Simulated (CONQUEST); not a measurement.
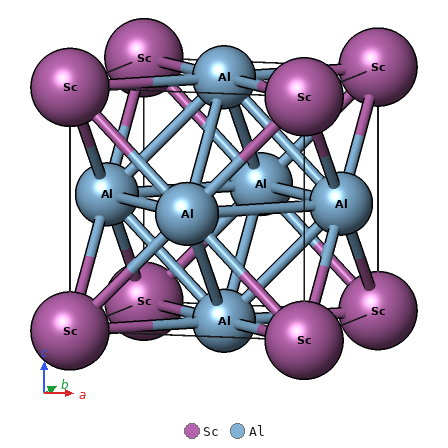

System: ScAl₃, space group Pm-3m (No. 221). The picture shows the conventional cell.

The given structure:
```cif
data_structure
_symmetry_space_group_name_H-M 'P 1'
_symmetry_Int_Tables_number 1
_cell_length_a 4.0878
_cell_length_b 4.0878
_cell_length_c 4.0878
_cell_angle_alpha 90.000
_cell_angle_beta 90.000
_cell_angle_gamma 90.000
_cell_volume 68.31
loop_
_atom_site_label
_atom_site_type_symbol
_atom_site_fract_x
_atom_site_fract_y
_atom_site_fract_z
_atom_site_occupancy
Sc1 Sc 0.00000 0.00000 0.00000 1
Al1 Al 0.00000 0.50000 0.50000 1
Al2 Al 0.50000 0.50000 0.00000 1
Al3 Al 0.50000 0.00000 0.50000 1
```

Computed with CONQUEST 1.3: DFT in numerical atomic orbitals with pseudopotentials, no spin polarisation; energies at scaled volumes of the given cell, shape and fractions fixed, counted from the fit's minimum, third-order Birch-Murnaghan fit. Level: LDA.

```tsv
setting	value
k mesh	5×5×5
occupations	Fermi–Dirac
smearing width	0.05 eV
potentials	PseudoDojo NC LDA
program settings	basis DZP, grid points 48,48,48
```

Describe the result: the energy and pressure against volume. The volume takes the values 16.05, 16.39, 16.74, 17.08, 17.42, 17.76, 18.10 Å³/atom.

A third-order Birch–Murnaghan fit gives V0 = 16.52 Å³/atom, B0 = 85.7 GPa and B′ = 3.7. The energy is 3.79 meV/atom at volume 16.05 Å³/atom and 35.14 meV/atom at 18.10 Å³/atom; the lowest computed point is at volume 16.39 Å³/atom (0.06 meV/atom), and no other minimum shows. The pressure falls from 2.76 GPa at volume 16.05 Å³/atom to −6.67 GPa at 18.10 Å³/atom, and changes sign near 16.52 Å³/atom.

| volume (Å³/atom) | energy (meV/atom) | pressure (GPa) |
| --- | --- | --- |
| 16.05 | 3.79 | 2.76 |
| 16.39 | 0.06 | 0.75 |
| 16.74 | 0.76 | −1.35 |
| 17.08 | 5.00 | −2.51 |
| 17.42 | 11.94 | −4.01 |
| 17.76 | 22.04 | −5.44 |
| 18.10 | 35.14 | −6.67 |

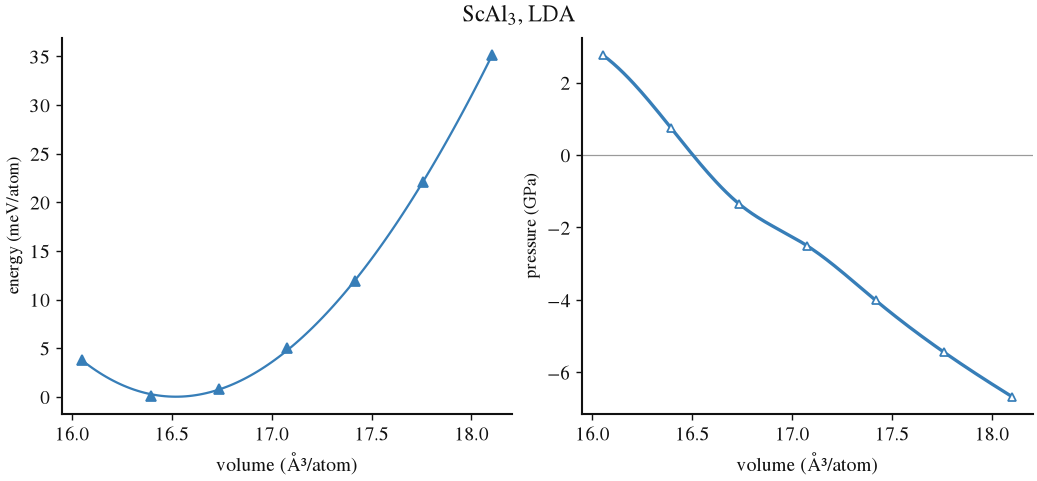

Time and hardware: the LDA equation of state behind this took 8.1 min of wall time on one thread of Intel Xeon Platinum 8488C (Sapphire Rapids). The host was shared, so the time is rough.
